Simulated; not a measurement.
# Hf3Br: a trial structure relaxed, part 2 of 3

The task: take a trial cell of Hf3Br to zero force and stress.

DFT PBE, scalar-relativistic, plane waves, PAW. Earlier steps stand in the parts before.

## Step 3: A loose first relaxation

The input, input.yaml:

```yaml
crystal:
  lattice:
    - [1.87627382, -2.51062394, 0.0]
    - [1.87627382, 2.51062394, 0.0]
    - [0.0, 0.0, 10.20710934]
  atoms:
    - { symbol: Hf, position: [0.5, 0.5, 0.74331564] }
    - { symbol: Hf, position: [0.0, 0.0, 0.5] }
    - { symbol: Hf, position: [0.5, 0.5, 0.25668436] }
    - { symbol: Br, position: [0.0, 0.0, 0.0] }
basis:
  ecutwfc: 420
kpoints:
  mp_grid: { grid: [6, 6, 2] }
hamiltonian:
  xc: pbe
scf:
  occupations: { method: gaussian, width: 0.1 }
  lower_state_search: "off"
output:
  forces: true
  stress: true
  eigenvalues: true
relax:
  adjacent_minimum: "off"
  f_tol: 0.04
  max_steps: 70
  cell: { stress_tol: 0.4 }
```

Launch:

```sh
> dft run input.yaml --threads 1 --pin off --max-ram 2560MiB --backend cpu --events-out ev --progress --plain --runs-dir out
```

Log:

```text
Warning: RAYON_NUM_THREADS=1 ignored (pool sized by the plan → 1); use --threads N
Engine: dft, x86_64-unknown-linux-gnu
Pseudopotentials: kind: paw
Pseudopotential: Hf, paw, valence charge 26, recommended cutoff 420 eV (normal), Hf.paw
Pseudopotential: Br, paw, valence charge 7, recommended cutoff 420 eV (normal), Br.paw
Functional definition: PBE
  parameter kappa = 0.804
  parameter beta = 0.06672455060314922
  exchange = pbe_x(kappa = kappa, mu = beta*pi^2/3)
  correlation = pbe_c(beta = beta)
Crystal: 4 atoms, lattice volume = 96.164 Å³
Basis set: ecut = 420 eV, 1877 PW (Γ), exchange–correlation on 48×48×144 points (8 copies of the dense FFT grid, shifted against one another)
Bands: 51, of which v1, the nominal top of the filled ones, is band 43 counted from 1 (42 counted from 0)
Symmetry: 8 space group operations
Space group: Cmmm (ITA 65), of the structure as read, at distance tolerance 4.6e-5 Å
k-points: 26 of 72
Non-local potential: Hf, projectors of the file, l = 0: 3, l = 1: 2, l = 2: 2, l = 3: 3
Non-local potential: Br, projectors of the file, l = 0: 2, l = 1: 2, l = 2: 2
PAW form: soft (Blöchl's): semilocal exchange-correlation on the pseudo side does not see the compensation charge
PAW one-centre angular grid: Hf, 590 points (default); XC on 64 Gauss nodes
PAW one-centre angular grid: Br, 110 points (default); XC on 64 Gauss nodes
Initial density: superposition of atomic densities (neutral atoms: chi_scale 0, normalization atom), corrected by the library's trained network
Initial wavefunctions: pseudopotential atomic-orbital guess
Functional: x = pbe(κ = 0.804, μ = 0.2195149727645171), c = pbe(β = 0.06672455060314922)
SCF iter   1: F=—  HF=-49946.829937 eV  |F-HF|=—  |Δ(HF+E_count)|=         —  Δρ=5.70e-3  dr2=1.01e-1  ethr=1.77e-3  ⟨swp⟩=5.5  Hψ=4075  notcnv=0
preconditioner: auto → Kerker (q_TF=auto, 2.673 Å⁻¹)  [metal: Δε(μ)=0.089 eV  Ē_g=16.508 eV  σ=0.100 eV  W_gap=0.40  n_scr=34 (ndim 8)  ℏωp=33.7 eV  f_vac=0.000  D(μ)=5.13/eV (n_scr^D=48)]
SCF iter   2: F=—  HF=-49946.823916 eV  |F-HF|=—  |Δ(HF+E_count)|=   6.02e-3  Δρ=3.35e-3  dr2=5.27e-2  ethr=1.18e-4  ⟨swp⟩=1.7  Hψ=1617  notcnv=0  defer=1
SCF iter   3: F=—  HF=-49946.817971 eV  |F-HF|=—  |Δ(HF+E_count)|=   5.94e-3  Δρ=9.22e-4  dr2=1.01e-2  ethr=6.20e-5  ⟨swp⟩=1.8  Hψ=1311  notcnv=0  defer=1
SCF iter   4: F=—  HF=-49946.817363 eV  |F-HF|=—  |Δ(HF+E_count)|=   6.08e-4  Δρ=6.98e-4  dr2=1.27e-3  ethr=1.19e-5  ⟨swp⟩=2.0  Hψ=1661  notcnv=0  defer=1
SCF iter   5: F=—  HF=-49946.816825 eV  |F-HF|=—  |Δ(HF+E_count)|=   5.39e-4  Δρ=4.25e-4  dr2=6.13e-4  ethr=1.50e-6  ⟨swp⟩=2.0  Hψ=2314  notcnv=0  defer=1
SCF iter   6: F=—  HF=-49946.816743 eV  |F-HF|=—  |Δ(HF+E_count)|=   8.23e-5  Δρ=1.73e-4  dr2=1.70e-4  ethr=7.21e-7  ⟨swp⟩=2.6  Hψ=2144  notcnv=0  defer=1
SCF iter   7: F=—  HF=-49946.816715 eV  |F-HF|=—  |Δ(HF+E_count)|=   2.78e-5  Δρ=9.61e-5  dr2=2.41e-5  ethr=2.00e-7  ⟨swp⟩=2.0  Hψ=2041  notcnv=0  defer=1
SCF iter   8: F=—  HF=-49946.816680 eV  |F-HF|=—  |Δ(HF+E_count)|=   3.46e-5  Δρ=6.37e-5  dr2=4.59e-6  ethr=2.84e-8  ⟨swp⟩=2.0  Hψ=2259  notcnv=0  defer=12
SCF iter   9: F=—  HF=-49946.816681 eV  |F-HF|=—  |Δ(HF+E_count)|=   5.33e-7  Δρ=1.71e-5  dr2=4.29e-7  ethr=5.40e-9  ⟨swp⟩=2.0  Hψ=2013  notcnv=0  defer=15
SCF iter  10: F=-49946.816681 eV  HF=-49946.816681 eV  |F-HF|=1.66e-8  |Δ(HF+E_count)|=   1.42e-7  Δρ=7.63e-6  dr2=5.67e-8  ethr=1.18e-10  ⟨swp⟩=10.2  Hψ=6264  notcnv=0
SCF 1 converged in 10 iterations: F = -49946.816681 eV  dr2 = 5.67e-8
relax step   1: F+E_penalty+E_count = -49946.81668084 eV  Δ(F+E_penalty+E_count) = +0.000e0 eV  max|allowed force component| = 2.559e-2 eV/Å  Δτ_max = 0.0000 Å  P = -4.039 GPa  Ω = 96.164 Å³  (10 SCF iters, dr2 threshold 1.00e-7 eV, accepted)
Crystal: 4 atoms, lattice volume = 91.873 Å³
Basis set: ecut = 420 eV, 1787 PW (Γ), exchange–correlation on 48×48×144 points (8 copies of the dense FFT grid, shifted against one another)
Initial density: handed on by an earlier stage of this run
Initial wavefunctions: those handed on with the density
SCF iter   1: F=—  HF=-49947.363349 eV  |F-HF|=—  |Δ(HF+E_count)|=         —  Δρ=1.68e-2  dr2=3.55e0  ethr=3.10e-3  ⟨swp⟩=9.3  Hψ=5150  notcnv=0
preconditioner: auto → Kerker (q_TF=auto, 2.693 Å⁻¹)  [metal: Δε(μ)=0.013 eV  Ē_g=16.607 eV  σ=0.100 eV  W_gap=0.07  n_scr=34 (ndim 8)  ℏωp=34.4 eV  f_vac=0.000  D(μ)=7.77/eV (n_scr^D=88)]
SCF iter   2: F=—  HF=-49947.201351 eV  |F-HF|=—  |Δ(HF+E_count)|=   1.62e-1  Δρ=7.63e-3  dr2=9.17e-1  ethr=3.10e-3  ⟨swp⟩=1.4  Hψ=1566  notcnv=0  defer=12
SCF iter   3: F=—  HF=-49947.151968 eV  |F-HF|=—  |Δ(HF+E_count)|=   4.94e-2  Δρ=5.09e-3  dr2=3.52e-1  ethr=1.08e-3  ⟨swp⟩=2.0  Hψ=1818  notcnv=0  defer=64
SCF iter   4: F=—  HF=-49947.107165 eV  |F-HF|=—  |Δ(HF+E_count)|=   4.48e-2  Δρ=3.54e-3  dr2=1.06e-1  ethr=4.14e-4  ⟨swp⟩=2.0  Hψ=1884  notcnv=0  defer=62
SCF iter   5: F=—  HF=-49947.087625 eV  |F-HF|=—  |Δ(HF+E_count)|=   1.95e-2  Δρ=1.96e-3  dr2=7.19e-3  ethr=1.25e-4  ⟨swp⟩=2.0  Hψ=1975  notcnv=0  defer=62
SCF iter   6: F=—  HF=-49947.087413 eV  |F-HF|=—  |Δ(HF+E_count)|=   2.12e-4  Δρ=1.62e-3  dr2=5.99e-3  ethr=8.46e-6  ⟨swp⟩=2.2  Hψ=2777  notcnv=0  defer=61
SCF iter   7: F=—  HF=-49947.084895 eV  |F-HF|=—  |Δ(HF+E_count)|=   2.52e-3  Δρ=8.00e-4  dr2=9.65e-4  ethr=7.05e-6  ⟨swp⟩=2.0  Hψ=2236  notcnv=0  defer=61
SCF iter   8: F=—  HF=-49947.084548 eV  |F-HF|=—  |Δ(HF+E_count)|=   3.46e-4  Δρ=2.81e-4  dr2=1.91e-4  ethr=1.14e-6  ⟨swp⟩=2.0  Hψ=2374  notcnv=0  defer=61
SCF iter   9: F=—  HF=-49947.084500 eV  |F-HF|=—  |Δ(HF+E_count)|=   4.88e-5  Δρ=8.13e-5  dr2=1.26e-5  ethr=2.25e-7  ⟨swp⟩=2.2  Hψ=1761  notcnv=0  defer=61
SCF iter  10: F=—  HF=-49947.084496 eV  |F-HF|=—  |Δ(HF+E_count)|=   3.77e-6  Δρ=2.96e-5  dr2=1.27e-6  ethr=1.48e-8  ⟨swp⟩=2.0  Hψ=2211  notcnv=0  defer=61
SCF iter  11: F=-49947.084496 eV  HF=-49947.084496 eV  |F-HF|=1.92e-7  |Δ(HF+E_count)|=   1.13e-7  Δρ=1.04e-5  dr2=1.88e-7  ethr=4.71e-10  ⟨swp⟩=12.3  Hψ=7373  notcnv=0
the search or the solves at the SCF's close seem to have found levels that the self-consistency loop had missed (the run counts 1). By its estimate they hold under 1e-12 electrons; where the run keeps them, the occupations were computed again with them
SCF 2 converged in 11 iterations: F = -49947.084496 eV  dr2 = 1.88e-7
relax step   2: F+E_penalty+E_count = -49947.08449586 eV  Δ(F+E_penalty+E_count) = -2.678e-1 eV  max|allowed force component| = 1.586e-1 eV/Å  Δτ_max = 0.0018 Å  P = -1.082 GPa  Ω = 91.873 Å³  energy of the carried Pulay correction = +7.685e-4 eV  (11 SCF iters, dr2 threshold 4.00e-7 eV, accepted)
Crystal: 4 atoms, lattice volume = 89.812 Å³
Basis set: ecut = 420 eV, 1789 PW (Γ), exchange–correlation on 48×48×144 points (8 copies of the dense FFT grid, shifted against one another)
iter 1 solved again at ethr=6.18e-4 eV; its pass at ethr=3.10e-3 eV (dr2=5.25e-1 eV) is discarded
SCF iter   1: F=—  HF=-49947.303125 eV  |F-HF|=—  |Δ(HF+E_count)|=         —  Δρ=8.80e-3  dr2=5.23e-1  ethr=6.18e-4  ⟨swp⟩=1.8  Hψ=7606  notcnv=0
preconditioner: auto → Kerker (q_TF=auto, 2.703 Å⁻¹)  [metal: Δε(μ)=0.052 eV  Ē_g=16.629 eV  σ=0.100 eV  W_gap=0.27  n_scr=32 (ndim 8)  ℏωp=34.8 eV  f_vac=0.000  D(μ)=6.64/eV (n_scr^D=70)]
SCF iter   2: F=—  HF=-49947.277085 eV  |F-HF|=—  |Δ(HF+E_count)|=   2.60e-2  Δρ=5.80e-3  dr2=2.85e-1  ethr=6.15e-4  ⟨swp⟩=1.0  Hψ=1326  notcnv=0
SCF iter   3: F=—  HF=-49947.247107 eV  |F-HF|=—  |Δ(HF+E_count)|=   3.00e-2  Δρ=2.30e-3  dr2=1.73e-2  ethr=3.35e-4  ⟨swp⟩=2.2  Hψ=1738  notcnv=0
SCF iter   4: F=—  HF=-49947.245725 eV  |F-HF|=—  |Δ(HF+E_count)|=   1.38e-3  Δρ=1.60e-3  dr2=6.88e-3  ethr=2.03e-5  ⟨swp⟩=2.0  Hψ=2413  notcnv=0  defer=3
SCF iter   5: F=—  HF=-49947.242226 eV  |F-HF|=—  |Δ(HF+E_count)|=   3.50e-3  Δρ=8.41e-4  dr2=3.97e-3  ethr=8.10e-6  ⟨swp⟩=2.0  Hψ=2329  notcnv=0  defer=3
SCF iter   6: F=—  HF=-49947.242010 eV  |F-HF|=—  |Δ(HF+E_count)|=   2.16e-4  Δρ=3.99e-4  dr2=4.62e-4  ethr=4.67e-6  ⟨swp⟩=2.0  Hψ=1446  notcnv=0  defer=3
SCF iter   7: F=—  HF=-49947.241961 eV  |F-HF|=—  |Δ(HF+E_count)|=   4.93e-5  Δρ=1.08e-4  dr2=2.14e-5  ethr=5.43e-7  ⟨swp⟩=2.0  Hψ=2064  notcnv=0  defer=3
SCF iter   8: F=—  HF=-49947.241947 eV  |F-HF|=—  |Δ(HF+E_count)|=   1.47e-5  Δρ=4.37e-5  dr2=3.05e-6  ethr=2.52e-8  ⟨swp⟩=2.0  Hψ=2336  notcnv=0  defer=3
SCF iter   9: F=—  HF=-49947.241945 eV  |F-HF|=—  |Δ(HF+E_count)|=   1.61e-6  Δρ=2.31e-5  dr2=4.46e-7  ethr=3.58e-9  ⟨swp⟩=3.1  Hψ=3042  notcnv=0  defer=3
SCF iter  10: F=-49947.241945 eV  HF=-49947.241945 eV  |F-HF|=1.99e-8  |Δ(HF+E_count)|=   2.43e-7  Δρ=9.72e-6  dr2=8.32e-8  ethr=4.71e-10  ⟨swp⟩=12.2  Hψ=8014  notcnv=0
SCF 3 converged in 10 iterations: F = -49947.241945 eV  dr2 = 8.32e-8
relax step   3: F+E_penalty+E_count = -49947.24194463 eV  Δ(F+E_penalty+E_count) = -1.574e-1 eV  max|allowed force component| = 1.463e-2 eV/Å  Δτ_max = 0.0467 Å  P = -0.256 GPa  Ω = 89.812 Å³  energy of the carried Pulay correction = +1.126e-3 eV  (10 SCF iters, dr2 threshold 4.00e-7 eV, accepted)
[... 16 lines left out ...]
relax step   4: F+E_penalty+E_count = -49947.32169108 eV  Δ(F+E_penalty+E_count) = -7.975e-2 eV  max|allowed force component| = 6.945e-2 eV/Å  Δτ_max = 0.0024 Å  P = +1.544 GPa  Ω = 88.014 Å³  energy of the carried Pulay correction = +1.452e-3 eV  (11 SCF iters, dr2 threshold 4.00e-7 eV, accepted)
[... 14 lines left out ...]
relax step   5: F+E_penalty+E_count = -49947.38094535 eV  Δ(F+E_penalty+E_count) = -5.925e-2 eV  max|allowed force component| = 4.906e-3 eV/Å  Δτ_max = 0.0308 Å  P = +0.782 GPa  Ω = 89.231 Å³  energy of the carried Pulay correction = +1.198e-3 eV  (9 SCF iters, dr2 threshold 4.00e-7 eV, accepted)
[... 15 lines left out ...]
relax step   6: F+E_penalty+E_count = -49947.43730831 eV  Δ(F+E_penalty+E_count) = -5.636e-2 eV  max|allowed force component| = 3.697e-2 eV/Å  Δτ_max = 0.0233 Å  P = -0.704 GPa  Ω = 91.330 Å³  energy of the carried Pulay correction = +8.017e-4 eV  (10 SCF iters, dr2 threshold 4.00e-7 eV, accepted)
[... 14 lines left out ...]
relax step   7: F+E_penalty+E_count = -49947.43986882 eV  Δ(F+E_penalty+E_count) = -2.561e-3 eV  max|allowed force component| = 6.541e-2 eV/Å  Δτ_max = 0.0102 Å  P = +0.403 GPa  Ω = 90.428 Å³  energy of the carried Pulay correction = +9.815e-4 eV  (9 SCF iters, dr2 threshold 4.00e-7 eV, accepted)
[... 13 lines left out ...]
relax step   8: F+E_penalty+E_count = -49947.44127824 eV  Δ(F+E_penalty+E_count) = -1.409e-3 eV  max|allowed force component| = 4.100e-3 eV/Å  Δτ_max = 0.0072 Å  P = -0.013 GPa  Ω = 90.720 Å³  energy of the carried Pulay correction = +9.248e-4 eV  (9 SCF iters, dr2 threshold 4.00e-7 eV, accepted)
Basis set: ecut = 420 eV, 1789 PW (Γ), exchange–correlation on 48×48×120 points (8 copies of the dense FFT grid, shifted against one another)
Initial wavefunctions: pseudopotential atomic-orbital guess (no wavefunctions were taken with the density)
iter 1 solved again at ethr=6.36e-8 eV; its pass at ethr=3.10e-3 eV (dr2=5.41e-5 eV) is discarded
SCF iter   1: F=—  HF=-49947.447045 eV  |F-HF|=—  |Δ(HF+E_count)|=         —  Δρ=2.07e-4  dr2=4.93e-6  ethr=6.36e-8  ⟨swp⟩=4.3  Hψ=8323  notcnv=0
preconditioner: auto → Kerker (q_TF=auto, 2.699 Å⁻¹)  [metal: Δε(μ)=0.054 eV  Ē_g=16.525 eV  σ=0.100 eV  W_gap=0.28  n_scr=28 (ndim 8)  ℏωp=34.7 eV  f_vac=0.001  D(μ)=2.54/eV (n_scr^D=18)]
SCF iter   2: F=—  HF=-49947.447001 eV  |F-HF|=—  |Δ(HF+E_count)|=   4.42e-5  Δρ=1.87e-4  dr2=1.58e-5  ethr=5.80e-9  ⟨swp⟩=3.2  Hψ=3034  notcnv=0
SCF iter   3: F=—  HF=-49947.446943 eV  |F-HF|=—  |Δ(HF+E_count)|=   5.81e-5  Δρ=9.57e-5  dr2=3.55e-6  ethr=5.80e-9  ⟨swp⟩=2.0  Hψ=2435  notcnv=0
SCF iter   4: F=—  HF=-49947.446942 eV  |F-HF|=—  |Δ(HF+E_count)|=   4.02e-7  Δρ=2.25e-5  dr2=3.61e-7  ethr=4.18e-9  ⟨swp⟩=3.0  Hψ=2473  notcnv=0
SCF iter   5: F=—  HF=-49947.446942 eV  |F-HF|=—  |Δ(HF+E_count)|=   2.96e-8  Δρ=4.44e-6  dr2=4.88e-8  ethr=4.25e-10  ⟨swp⟩=2.1  Hψ=2436  notcnv=0
SCF iter   6: F=—  HF=-49947.446942 eV  |F-HF|=—  |Δ(HF+E_count)|=   1.20e-9  Δρ=1.85e-6  dr2=8.63e-9  ethr=5.75e-11  ⟨swp⟩=2.0  Hψ=2377  notcnv=0
SCF iter   7: F=—  HF=-49947.446942 eV  |F-HF|=—  |Δ(HF+E_count)|=   3.42e-9  Δρ=1.07e-6  dr2=5.99e-9  ethr=3.01e-12  ⟨swp⟩=6.6  Hψ=5951  notcnv=0
SCF iter   8: F=-49947.446942 eV  HF=-49947.446942 eV  |F-HF|=8.80e-10  |Δ(HF+E_count)|=  8.73e-10  Δρ=4.33e-7  dr2=1.05e-9  ethr=3.01e-12  ⟨swp⟩=3.3  Hψ=5227  notcnv=0
SCF 9 converged in 8 iterations: F = -49947.446942 eV  dr2 = 1.05e-9
relax step   9: F+E_penalty+E_count = -49947.44694209 eV  Δ(F+E_penalty+E_count) = -5.664e-3 eV  max|allowed force component| = 3.884e-3 eV/Å  Δτ_max = 0.0000 Å  P = +0.118 GPa  Ω = 90.720 Å³  stress off target by 3.20e-1 GPa  SCF on the basis re-selected at this cell (its energy is not comparable with the rows above)  (8 SCF iters)
basis re-selected at this cell: Δ(F+E_penalty+E_count) = -5.664e-3 eV, ΔP = +0.131 GPa vs the last step (what re-selecting the basis moved, of the pressure what is left beyond the Pulay correction that the steps carried, after the strain that the cell walked since its last selection, with what the two solves' SCF thresholds leave and, on support functions, any second-order correction that the steps lacked; it is no measure of the basis error at this ecutwfc). The dense FFT grid was sized anew with the basis: this SCF ran on 24×24×60 points, the steps before it on 24×24×72, so part of this shift can come from that change (see relax.cell in the input reference). This SCF's stress stands 3.20e-1 GPa from its target on what of the cell is left free (relax.cell.stress_tol is 4.00e-1 GPa) and its largest allowed force component is 3.88e-3 eV/Å (relax.f_tol is 4.00e-2 eV/Å): within both
SCF converged after 8 iterations
Free energy (F): -49947.446942 eV
Harris-Foulkes:  -49947.446942 eV  (|F-HF|=8.80e-10)
Internal energy: -49947.434247 eV  (E = F + TS)
E sigma→0 (E₀):  -49947.440595 eV
Entropy (-TS):   -0.012695 eV (-3.174 meV/atom)
Fermi energy:    17.227259 eV
--- Per-component energies (eV) ---
  E_band       = -63.179792
  E_kinetic    = 1404.993113
  E_local      = -19610.907583  (includes V_loc(G=0)·N_el)
  E_nonlocal   = -3662.937203
  E_hartree    = 9224.907277
  E_xc         = -1164.067162
  E_vxc        = -901.381081  (∫ρ·V_xc dr)
  E_paw        = -23028.884821  (= ΣΔE_a)
  E_vpaw       = 4257.236240  (= ΣTr[D̂ρ^β])
  E_aug_tail   = -0.000004  (compensation charges beyond the density's cutoff)
  E_ewald      = -13110.537863
  E_smearing   = -0.012695  (= −TS)
  E_closure    = 0.000000  (closes the sum)
  Σ components = -49947.446942   (vs F -49947.446942, Δ=0.00e0)
--- Forces (eV/Å), atoms counted from 1 ---
  atom   1  Hf    -0.00000000    -0.00000000     0.00388372
  atom   2  Hf     0.00000000     0.00000000     0.00000000
  atom   3  Hf     0.00000000     0.00000000    -0.00388372
  atom   4  Br    -0.00000000     0.00000000     0.00000000
  max |Σ_I F_I| component: 2.47e-31 eV/Å
--- Stress (GPa, compression-positive) ---
        0.319533       0.000000      -0.000000
        0.000000       0.046800       0.000000
       -0.000000       0.000000      -0.013290
  P = ⅓ Tr σ = 0.1177 GPa (1.177 kbar)
--- Band table (eV; the first three rows and the last of 26) ---
  k-point 0: bands = ["-45.1854", "-45.1837", "-44.4679", "-14.0734", "-14.0104", "-13.6520", "-13.6180", "-13.5801", "-13.5648", "-13.0339", "-12.9763", "-12.9320", "-0.7715", "4.8021", "4.8040", "4.8239", "4.8253", "4.8326", "4.8342", "4.8361", "4.8365", "4.8488", "4.8495", "4.8917", "4.8918", "4.9021", "4.9022", "5.5496", "5.5574", "5.5720", "5.5811", "5.5954", "5.6021", "5.6129", "9.5563", "10.8200", "13.6090", "13.9079", "13.9781", "14.7129", "15.1498", "16.1699", "17.8149", "18.3382", "18.3595", "18.7404", "19.0030", "20.2408", "20.2564", "20.2660", "21.0426"]
  k-point 1: bands = ["-45.1854", "-45.1837", "-44.4679", "-14.0801", "-14.0030", "-13.6517", "-13.6183", "-13.5798", "-13.5651", "-13.0347", "-12.9763", "-12.9319", "-0.7699", "4.8015", "4.8047", "4.8243", "4.8249", "4.8332", "4.8336", "4.8362", "4.8365", "4.8487", "4.8495", "4.8915", "4.8920", "4.9020", "4.9024", "5.5496", "5.5574", "5.5720", "5.5811", "5.5954", "5.6021", "5.6129", "9.2272", "11.9251", "12.8327", "13.6049", "13.9779", "14.7513", "15.1904", "16.0620", "17.6218", "17.9299", "18.6094", "19.1614", "19.5774", "19.8427", "20.3836", "20.6005", "21.1385"]
  k-point 2: bands = ["-45.1807", "-45.1793", "-44.4639", "-14.0477", "-14.0183", "-13.7163", "-13.7146", "-13.5939", "-13.5782", "-13.0456", "-13.0164", "-12.9478", "-0.5943", "4.8046", "4.8067", "4.8216", "4.8227", "4.8317", "4.8332", "4.8405", "4.8410", "4.8472", "4.8477", "4.8871", "4.8871", "4.9031", "4.9031", "5.5466", "5.5603", "5.5755", "5.5825", "5.5960", "5.5974", "5.6107", "9.8821", "11.2112", "12.4164", "13.9424", "14.4066", "14.7863", "15.5544", "16.4535", "17.6851", "18.0985", "18.5093", "18.7478", "18.9130", "19.6359", "19.9324", "20.4449", "20.6313"]
  k-point 25: bands = ["-45.1494", "-45.1492", "-44.4343", "-13.9874", "-13.9754", "-13.9276", "-13.9263", "-13.9207", "-13.9193", "-13.2651", "-13.2594", "-13.0328", "0.7510", "4.8080", "4.8110", "4.8148", "4.8169", "4.8218", "4.8248", "4.8324", "4.8430", "4.8719", "4.8719", "4.8873", "4.8874", "4.8969", "4.8970", "5.5470", "5.5547", "5.5707", "5.5832", "5.5966", "5.6084", "5.6103", "10.1540", "10.4612", "11.6146", "14.4169", "15.4422", "15.6063", "15.7477", "15.8237", "16.3719", "16.7348", "16.7617", "19.1235", "20.0681", "20.6897", "21.1292", "21.2894", "22.5809"]
--- Relaxed structure (8 steps of the walk, 8 accepted, 1 SCFs on fresh bases) ---
  F+E_penalty+E_count = -49947.44694209 eV   max|allowed force component| = 3.884e-3 eV/Å   (the final SCF, on the basis selected at the relaxed cell)
  cell:  # Å, volume = 90.7199 Å³
    - [2.1893709210290324, -2.337394937224482, 0.0]
    - [2.1893709210290324, 2.337394937224482, 0.0]
    - [0.0, 0.0, 8.863828022065045]
  atoms:
    - { symbol: Hf, position: [0.5, 0.5, 0.7418908409583196] }
    - { symbol: Hf, position: [-2.806741018048127e-35, -2.806741018048127e-35, 0.5000000000000001] }
    - { symbol: Hf, position: [0.5, 0.5, 0.2581091590416806] }
    - { symbol: Br, position: [7.457911847956453e-35, 7.457911847956453e-35, -1.7526348792900091e-19] }
```

Wall time 61 s (1 thread of Intel Xeon Platinum 8488C (Sapphire Rapids), shared host); peak memory 0.46 GiB.

Relaxation path:

| step | energy from step 1 (eV/cell) | largest force component (eV/Å) | pressure (GPa) | volume (Å³) |
| --- | --- | --- | --- | --- |
| 1 | 0.0000 | 0.0256 | -4.04 | 96.16 |
| 2 | -0.2678 | 0.1586 | -1.08 | 91.87 |
| 3 | -0.4253 | 0.0146 | -0.26 | 89.81 |
| 4 | -0.5050 | 0.0694 | 1.54 | 88.01 |
| 5 | -0.5643 | 0.0049 | 0.78 | 89.23 |
| 6 | -0.6206 | 0.0370 | -0.70 | 91.33 |
| 7 | -0.6232 | 0.0654 | 0.40 | 90.43 |
| 8 | -0.6246 | 0.0041 | -0.01 | 90.72 |
| 9 | -0.6303 | 0.0039 | 0.12 | 90.72 |

Step 1 is the start. Step 9 repeats the geometry before it on a plane-wave basis chosen anew for that cell, so its energy need not be comparable with the rows above.

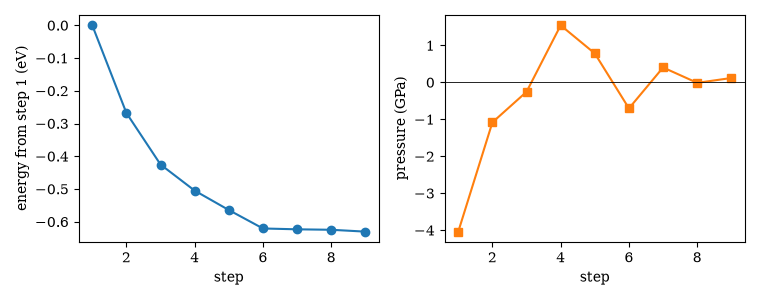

Energy and pressure along the relaxation.

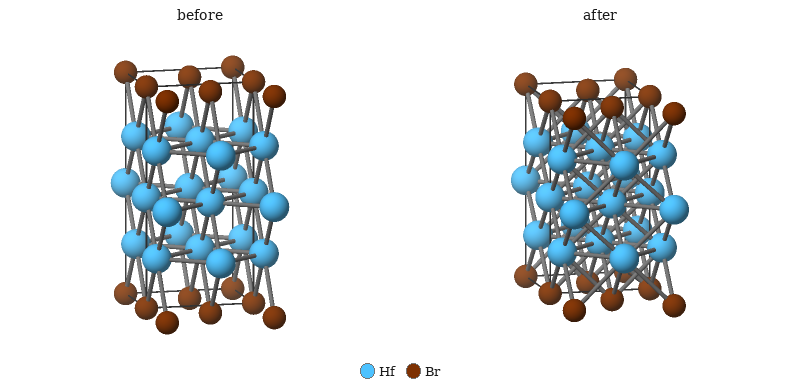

The structure before (left) and after (right) the relaxation, drawn at the same scale.

Lengths and angles in the start's conventional setting:

|  | before | after | change |
| --- | --- | --- | --- |
| a (Å) | 3.753 | 4.379 | +16.7 % |
| b (Å) | 5.021 | 4.675 | -6.9 % |
| c (Å) | 10.207 | 8.864 | -13.2 % |
| volume (Å³/atom) | 24.04 | 22.68 | -5.7 % |
| shortest distance (Å) | 3.113 | 3.064 | -1.5 % |
| space group (0.01 Å) | Cmmm | Cmmm | same |

Forces and stress were held to the start's 8 operations: a distortion of lower symmetry was not tested.

[end of part 2 of 3]
